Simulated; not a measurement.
# Preparing CsCaBr3 (Pm-3m) as a host crystal, part 2 of 2

Aim: the runs on the perfect crystal CsCaBr3 (Pm-3m) that a defect calculation needs first.

Plane-wave PAW DFT, PBEsol; single point of the host's primitive cell on a dense mesh; PAW set soft_1 (the session's first sound run).

So far: The starting structure; Primitive cell on a dense mesh; Self-consistent run; Defect free supercell relaxed from its symmetric sites.

### Step 5. Defect free supercell relaxed from displaced atoms

This step: plane-wave PAW DFT, PBEsol; relaxation of the defect-free supercell from random displacements, a test of the host's stability; PAW set soft_1.

The input, pristine.rattled/input.yaml:

```yaml
crystal:
  lattice:
    - [11.2752021066, 5.6376010533, 0.0]
    - [-5.6376010533, 5.6376010533, 0.0]
    - [0.0, 0.0, 11.2752021066]
  atoms:
    - { symbol: Cs, position: [0.0, 0.0, 0.0] }
    - { symbol: Cs, position: [0.3333333333, 0.6666666667, 0.0] }
    - { symbol: Cs, position: [0.6666666667, 0.3333333333, 0.0] }
    - { symbol: Ca, position: [0.0, 0.5, 0.25] }
    - { symbol: Ca, position: [0.3333333333, 0.1666666667, 0.25] }
    - { symbol: Ca, position: [0.6666666667, 0.8333333333, 0.25] }
    - { symbol: Br, position: [0.1666666667, 0.8333333333, 0.25] }
    - { symbol: Br, position: [0.5, 0.5, 0.25] }
    - { symbol: Br, position: [0.8333333333, 0.1666666667, 0.25] }
    - { symbol: Br, position: [0.1666666667, 0.3333333333, 0.25] }
    - { symbol: Br, position: [0.5, 0.0, 0.25] }
    - { symbol: Br, position: [0.8333333333, 0.6666666667, 0.25] }
    - { symbol: Br, position: [0.0, 0.5, 0.0] }
    - { symbol: Br, position: [0.3333333333, 0.1666666667, 0.0] }
    - { symbol: Br, position: [0.6666666667, 0.8333333333, 0.0] }
    - { symbol: Cs, position: [0.0, 0.0, 0.5] }
    - { symbol: Cs, position: [0.3333333333, 0.6666666667, 0.5] }
    - { symbol: Cs, position: [0.6666666667, 0.3333333333, 0.5] }
    - { symbol: Ca, position: [0.0, 0.5, 0.75] }
    - { symbol: Ca, position: [0.3333333333, 0.1666666667, 0.75] }
    - { symbol: Ca, position: [0.6666666667, 0.8333333333, 0.75] }
    - { symbol: Br, position: [0.1666666667, 0.8333333333, 0.75] }
    - { symbol: Br, position: [0.5, 0.5, 0.75] }
    - { symbol: Br, position: [0.8333333333, 0.1666666667, 0.75] }
    - { symbol: Br, position: [0.1666666667, 0.3333333333, 0.75] }
    - { symbol: Br, position: [0.5, 0.0, 0.75] }
    - { symbol: Br, position: [0.8333333333, 0.6666666667, 0.75] }
    - { symbol: Br, position: [0.0, 0.5, 0.5] }
    - { symbol: Br, position: [0.3333333333, 0.1666666667, 0.5] }
    - { symbol: Br, position: [0.6666666667, 0.8333333333, 0.5] }
basis:
  ecutwfc: 420
  xc_grid: 2
hamiltonian:
  xc: pbesol
  pseudopotentials: { kind: paw, paw: { folder: soft_1 }, xc_functional: pbe }
kpoints:
  mp_grid: { grid: [1, 1, 1], shift: [0.25, 0.25, 0.25] }
scf:
  occupations: { method: fermi_dirac, width: 0.01 }
  max_iter: 80
output:
  forces: true
relax:
  f_tol: 0.01
  max_steps: 120
  random_displacement: { amplitude: 0.08, seed: 8984 }
checkpoint:
  write: "../pristine.rattled.run"
  compress: false
  write_wavefunctions: false
  write_every: 100000
```

On the command line:

```
$ dft run input.yaml --threads 4 --pin off --max-ram 15073MiB --backend cpu --events-out ev --progress --plain --runs-dir out
```

Numbers of over 12 decimals in the logs are rounded to 6 here.

The log of the run:

```text
[...]
Crystal: 30 atoms, lattice volume = 1075.064 Å³
Basis set: ecut = 420 eV, 20931 PW (Γ), exchange–correlation on 180×108×160 points (8 copies of the dense FFT grid, shifted against one another)
Bands: 150, of which v1, the nominal top of the filled ones, is band 120 counted from 1 (119 counted from 0)
Symmetry: 1 space group operations
k-points: 1
[...]
SCF iter   1: F=—  HF=-93606.398752 eV  |F-HF|=—  |Δ(HF+E_count)|=         —  Δρ=3.94e-2  dr2=3.44e1  ethr=3.10e-3  ⟨swp⟩=14.0  Hψ=870  notcnv=0
[...]
SCF iter   8: F=-93594.054653 eV  HF=-93594.054652 eV  |F-HF|=9.28e-7  |Δ(HF+E_count)|=   1.12e-5  Δρ=5.01e-6  dr2=5.46e-7  ethr=1.04e-9  ⟨swp⟩=4.0  Hψ=433  notcnv=0
SCF 1 converged in 8 iterations: F = -93594.054653 eV  dr2 = 5.46e-7
[...]
relax step   1: F+E_penalty+E_count = -93594.05465315 eV  Δ(F+E_penalty+E_count) = +0.000e0 eV  max|allowed force component| = 6.529e-1 eV/Å  Δτ_max = 0.0000 Å  (8 SCF iters, dr2 threshold 2.50e-6 eV, accepted)
[... the SCF cycles and remarks between the steps are left out from here to the last step ...]
relax step   2: F+E_penalty+E_count = -93594.25912991 eV  Δ(F+E_penalty+E_count) = -2.045e-1 eV  max|allowed force component| = 1.951e-1 eV/Å  Δτ_max = 0.0967 Å  (4 SCF iters, dr2 threshold 2.66e-5 eV, accepted)
relax step   3: F+E_penalty+E_count = -93594.30115694 eV  Δ(F+E_penalty+E_count) = -4.203e-2 eV  max|allowed force component| = 6.976e-3 eV/Å  Δτ_max = 0.0782 Å  (6 SCF iters, dr2 threshold 2.38e-6 eV, accepted)
relax step   4: F+E_penalty+E_count = -93594.30115703 eV  Δ(F+E_penalty+E_count) = -9.373e-8 eV  max|allowed force component| = 6.924e-3 eV/Å  Δτ_max = 0.0000 Å  (3 SCF iters, accepted)
relax step   5: F+E_penalty+E_count = -93594.30199757 eV  Δ(F+E_penalty+E_count) = -8.405e-4 eV  max|allowed force component| = 6.688e-3 eV/Å  Δτ_max = 0.0147 Å  (5 SCF iters, accepted)
relax step   6: F+E_penalty+E_count = -93594.30313818 eV  Δ(F+E_penalty+E_count) = -1.141e-3 eV  max|allowed force component| = 1.836e-2 eV/Å  Δτ_max = 0.0304 Å  (5 SCF iters, accepted)
relax step   7: F+E_penalty+E_count = -93594.30492612 eV  Δ(F+E_penalty+E_count) = -1.788e-3 eV  max|allowed force component| = 4.574e-2 eV/Å  Δτ_max = 0.1825 Å  (6 SCF iters, dr2 threshold 3.14e-7 eV, accepted)
relax step   8: F+E_penalty+E_count = -93594.30978727 eV  Δ(F+E_penalty+E_count) = -4.861e-3 eV  max|allowed force component| = 3.383e-2 eV/Å  Δτ_max = 0.0527 Å  (5 SCF iters, dr2 threshold 2.09e-6 eV, accepted)
relax step   9: F+E_penalty+E_count = -93594.31428129 eV  Δ(F+E_penalty+E_count) = -4.494e-3 eV  max|allowed force component| = 5.032e-3 eV/Å  Δτ_max = 0.0487 Å  (5 SCF iters, dr2 threshold 6.26e-7 eV, accepted)
relax step  10: F+E_penalty+E_count = -93594.31428138 eV  Δ(F+E_penalty+E_count) = -8.687e-8 eV  max|allowed force component| = 5.039e-3 eV/Å  Δτ_max = 0.0000 Å  (3 SCF iters, accepted)
relax step  11: F+E_penalty+E_count = -93594.31400203 eV  Δ(F+E_penalty+E_count) = +2.793e-4 eV  max|allowed force component| = 1.628e-2 eV/Å  Δτ_max = 0.0791 Å  (6 SCF iters, rejected (line search))
SCF iter   1: F=—  HF=-93594.315544 eV  |F-HF|=—  |Δ(HF+E_count)|=         —  Δρ=5.82e-4  dr2=4.36e-3  ethr=1.36e-5  ⟨swp⟩=5.0  Hψ=323  notcnv=0  defer=24
[...]
SCF iter   6: F=-93594.315176 eV  HF=-93594.315176 eV  |F-HF|=6.58e-9  |Δ(HF+E_count)|=   1.28e-7  Δρ=5.99e-7  dr2=5.66e-9  ethr=4.17e-11  ⟨swp⟩=4.0  Hψ=412  notcnv=0
SCF 12 converged in 6 iterations: F = -93594.315176 eV  dr2 = 5.66e-9
relax step  12: F+E_penalty+E_count = -93594.31517600 eV  Δ(F+E_penalty+E_count) = -8.946e-4 eV  max|allowed force component| = 8.792e-3 eV/Å  Δτ_max = 0.0386 Å  (6 SCF iters, accepted)
SCF converged after 6 iterations
Free energy (F): -93594.315176 eV
[...]
Internal energy: -93594.315176 eV  (E = F + TS)
E sigma→0 (E₀):  -93594.315176 eV
Fermi energy:    4.859398 eV
[...]
--- Forces (eV/Å), atoms counted from 1 ---
  atom   1  Cs     0.00050034     0.00062787     0.00040762
  atom   2  Cs     0.00098978    -0.00057146     0.00166020
  atom   3  Cs    -0.00178895    -0.00057871     0.00135251
  atom   4  Ca     0.00379104     0.00151908     0.00118909
  atom   5  Ca     0.00095664     0.00033063    -0.00122014
  atom   6  Ca    -0.00428522    -0.00277084    -0.00242386
  atom   7  Br    -0.00256712    -0.00051686    -0.00026656
  atom   8  Br    -0.00157743     0.00446866     0.00329326
  atom   9  Br     0.00448215     0.00212848     0.00124663
  atom  10  Br    -0.00159325    -0.00432048     0.00328474
  atom  11  Br     0.00141360    -0.00321628    -0.00102040
  atom  12  Br     0.00087399     0.00455472     0.00226660
  atom  13  Br    -0.00239401     0.00125527    -0.00405535
  atom  14  Br    -0.00303221    -0.00175312    -0.00345024
  atom  15  Br    -0.00187506     0.00117024     0.00026232
  atom  16  Cs     0.00039923     0.00074734    -0.00059972
  atom  17  Cs    -0.00228017     0.00053015    -0.00019894
  atom  18  Cs    -0.00064597    -0.00153656    -0.00140254
  atom  19  Ca     0.00320995     0.00338125     0.00111475
  atom  20  Ca     0.00038077    -0.00062918     0.00186076
  atom  21  Ca    -0.00417019    -0.00188783     0.00155415
  atom  22  Br    -0.00360851     0.00059166     0.00150104
  atom  23  Br    -0.00491071     0.00294439    -0.00171086
  atom  24  Br    -0.00208255     0.00054343     0.00048776
  atom  25  Br     0.00745892    -0.00040786     0.00045867
  atom  26  Br     0.00879341    -0.00170019    -0.00027689
  atom  27  Br     0.00643875     0.00025836    -0.00189180
  atom  28  Br    -0.00285710    -0.00274615    -0.00554474
  atom  29  Br     0.00001946    -0.00038779    -0.00023505
  atom  30  Br    -0.00000156    -0.00200942     0.00234350
  max |Σ_I F_I| component: 3.80e-5 eV/Å
--- Relaxed structure (12 steps of the walk, 11 accepted, 0 SCFs on fresh bases) ---
  F+E_penalty+E_count = -93594.31517600 eV   max|allowed force component| = 8.792e-3 eV/Å
  atoms:
    - { symbol: Cs, position: [-0.003237, -0.005168, -0.000381] }
    - { symbol: Cs, position: [0.333577, 0.673012, -0.000141] }
    - { symbol: Cs, position: [0.668871, 0.332308, -0.000579] }
    - { symbol: Ca, position: [0.000419, 0.499014, 0.249830] }
    - { symbol: Ca, position: [0.332569, 0.165543, 0.249858] }
    - { symbol: Ca, position: [0.665212, 0.831572, 0.249598] }
    - { symbol: Br, position: [0.165895, 0.832862, 0.228829] }
    - { symbol: Br, position: [0.498914, 0.498668, 0.269497] }
    - { symbol: Br, position: [0.833292, 0.164676, 0.250501] }
    - { symbol: Br, position: [0.166151, 0.331646, 0.272951] }
    - { symbol: Br, position: [0.500725, 0.002248, 0.229336] }
    - { symbol: Br, position: [0.831738, 0.663019, 0.246794] }
    - { symbol: Br, position: [0.002232, 0.471852, -0.000147] }
    - { symbol: Br, position: [0.331566, 0.208677, -0.000204] }
    - { symbol: Br, position: [0.664417, 0.808701, -0.000340] }
    - { symbol: Cs, position: [-0.003724, -0.001039, 0.499351] }
    - { symbol: Cs, position: [0.333160, 0.658964, 0.500467] }
    - { symbol: Cs, position: [0.668022, 0.334220, 0.499395] }
    - { symbol: Ca, position: [0.000184, 0.499050, 0.749854] }
    - { symbol: Ca, position: [0.332370, 0.165447, 0.749665] }
    - { symbol: Ca, position: [0.665106, 0.831780, 0.749765] }
    - { symbol: Br, position: [0.166573, 0.831902, 0.770597] }
    - { symbol: Br, position: [0.499710, 0.497707, 0.729900] }
    - { symbol: Br, position: [0.832458, 0.165648, 0.748787] }
    - { symbol: Br, position: [0.164969, 0.329647, 0.726334] }
    - { symbol: Br, position: [0.499885, 0.000978, 0.770227] }
    - { symbol: Br, position: [0.832918, 0.665996, 0.752663] }
    - { symbol: Br, position: [-0.000928, 0.526504, 0.499902] }
    - { symbol: Br, position: [0.334054, 0.122069, 0.499736] }
    - { symbol: Br, position: [0.665860, 0.853763, 0.499667] }
```

Wall time 49 s (4 threads of Arm Neoverse V2, shared host); peak memory 1.3 GiB; 3.1 min of CPU time.

The steps of the relaxation:

| step | energy less that of the first step (eV) | largest force component (eV/Å) |
| --- | --- | --- |
| 1 | 0.0000 | 0.6529 |
| 2 | -0.2045 | 0.1951 |
| 3 | -0.2465 | 0.0070 |
| 4 | -0.2465 | 0.0069 |
| 5 | -0.2473 | 0.0067 |
| 6 | -0.2485 | 0.0184 |
| 7 | -0.2503 | 0.0457 |
| 8 | -0.2551 | 0.0338 |
| 9 | -0.2596 | 0.0050 |
| 10 | -0.2596 | 0.0050 |
| 11 | -0.2593 | 0.0163 |
| 12 | -0.2605 | 0.0088 |

Relaxation step 11 was tried and not accepted.

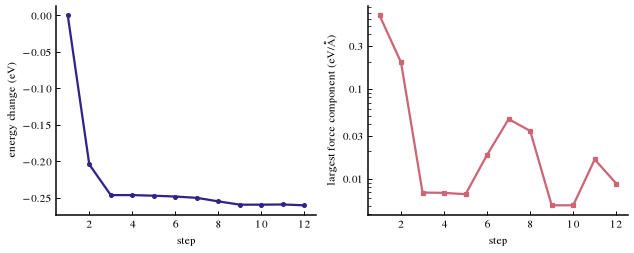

Energy and largest force along the relaxation.

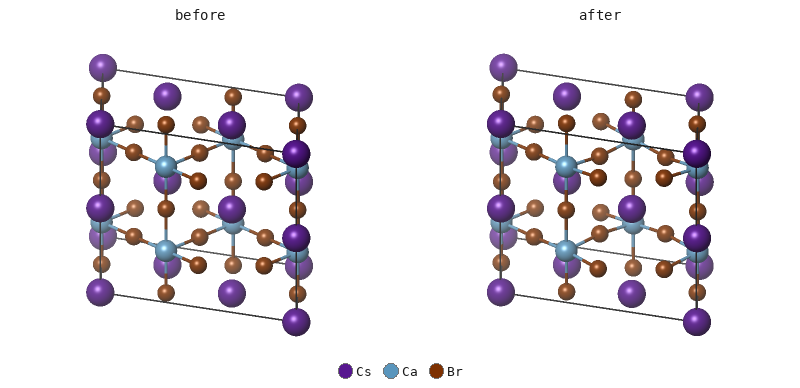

The structure before and after the relaxation, drawn at the same scale.

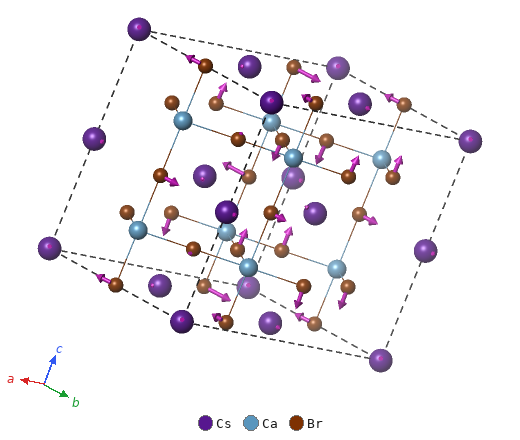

Displacements in the relaxation from the typed sites, exaggerated, the mean shift taken out; the longest in the cell stands for 0.35 Å. Some periodic images of atoms are drawn too.

The atoms that moved most (Å, from the sites as typed, ahead of the random displacement, the mean shift of all atoms taken out):

| atom | dx | dy | dz | length |
| --- | --- | --- | --- | --- |
| Br29 | 0.259 | -0.237 | 0.000 | 0.351 |
| Br14 | -0.258 | 0.237 | 0.001 | 0.350 |
| Br25 | 0.001 | -0.020 | -0.264 | 0.264 |
| Br10 | 0.003 | -0.002 | 0.262 | 0.262 |
| Br7 | -0.007 | 0.003 | -0.236 | 0.236 |
| Br22 | 0.006 | 0.002 | 0.235 | 0.235 |
| Br26 | -0.008 | 0.015 | 0.231 | 0.232 |
| Br11 | -0.005 | 0.027 | -0.230 | 0.232 |

Final coordinates:

```xyz
30
Lattice="11.2752 5.6376 0.0000 -5.6376 5.6376 0.0000 0.0000 0.0000 11.2752" Properties=species:S:1:pos:R:3 pbc="T T T"
Cs   -0.0074   -0.0474   -0.0043
Cs   -0.0330    5.6748   -0.0016
Cs    5.6682    5.6443   -0.0065
Ca   -2.8085    2.8156    2.8169
Ca    2.8165    2.8082    2.8172
Ca    2.8123    8.4383    2.8143
Br   -2.8248    5.6306    2.5801
Br    2.8141    5.6240    3.0386
Br    8.4672    5.6261    2.8245
Br    0.0037    2.8064    3.0776
Br    5.6331    2.8356    2.5858
Br    5.6402    8.4268    2.7827
Br   -2.6349    2.6727   -0.0017
Br    2.5620    3.0457   -0.0023
Br    2.9323    8.3049   -0.0038
Cs   -0.0361   -0.0269    5.6303
Cs    0.0415    5.5932    5.6429
Cs    5.6479    5.6502    5.6308
Ca   -2.8114    2.8145    8.4548
Ca    2.8148    2.8065    8.4526
Ca    2.8100    8.4389    8.4538
Br   -2.8118    5.6290    8.6886
Br    2.8285    5.6230    8.2298
Br    8.4523    5.6269    8.4427
Br    0.0016    2.7884    8.1896
Br    5.6308    2.8237    8.6845
Br    5.6367    8.4503    8.4864
Br   -2.9787    2.9630    5.6365
Br    3.0784    2.5714    5.6346
Br    2.6945    8.5670    5.6339
```

The relaxation ends 8.7 meV an atom lower than the displaced start, with a largest force component of 0.0088 eV/Å.

### Step 6. Outcome

```json
{
  "supercell relaxed in its symmetry less the displaced and relaxed one": "0.015 eV",
  "energy an atom at one point at (¼, ¼, ¼) less that on the dense mesh": "-0.001 eV"
}
```

Step 5: The energy fell by 0.261 eV from the randomly displaced start; against the sites as typed, Br29 ends farthest off, by 0.35 Å, once the mean shift is taken out. The displaced cell ends 0.015 eV lower and has lost symmetry (within 0.06 Å): a slightly distorted structure lies below the symmetric one at these k-points. All at zero temperature.

[Logs are printed without paths, hosts, clocks, repeated set-up lines and the standing remarks that a program may print on its own settings, such as how far it seeks lower states.]

[Hosts, paths, dates, database ids (printed as entryN), source tags and the programs' standing remarks are cut or masked in the printed files.]

[Runs of the host that timed out are not shown.]

[For some hosts the program warned that the k-mesh of the response run may be too coarse for force constants and the static dielectric constant; such warnings are not always shown.]
